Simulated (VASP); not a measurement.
# The crystal structure of Hf₃N₂

Hf₃N₂, trigonal, space group R3m (No. 160), a = 3.161 Å and c = 23.498 Å. Cell and atoms were relaxed with PBEsol in VASP.

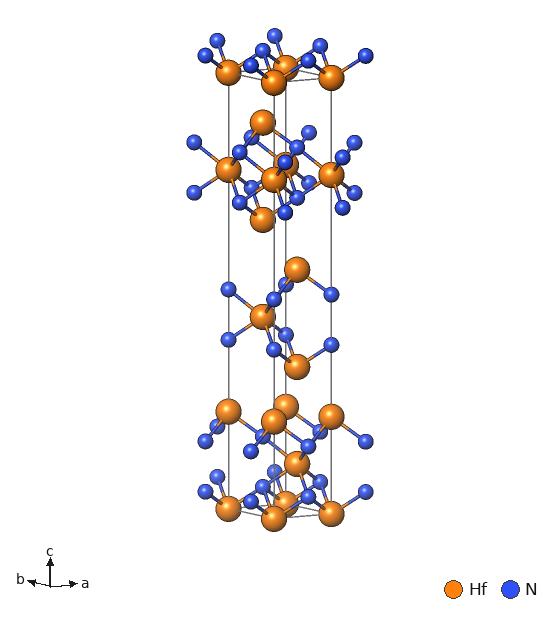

The frame is the conventional cell. Atoms beyond the cell are drawn where they complete the neighbours of those inside.

Of the 9 Hf atoms in the cell, 6 have three N neighbours, 2.21–2.23 Å away. The other 3 have six N neighbours, 2.25–2.29 Å away, at the corners of a trigonal prism. Each N is bound to six Hf. The bonds drawn link the atoms into layers; none run from one layer to the next.

With 3 formula units in a cell of 203.3 Å³ the density is 13.81 g/cm³. Whether Hf₃N₂ takes this structure at room conditions isn't tested here.

The run (VASP, cell relaxation, PBEsol, Hf3N2, 5 atoms, k-mesh 7×7×7, cutoff 520 eV) took 4.5 min on 8 MPI ranks of Intel Xeon 6975P-C (Granite Rapids), shared host.
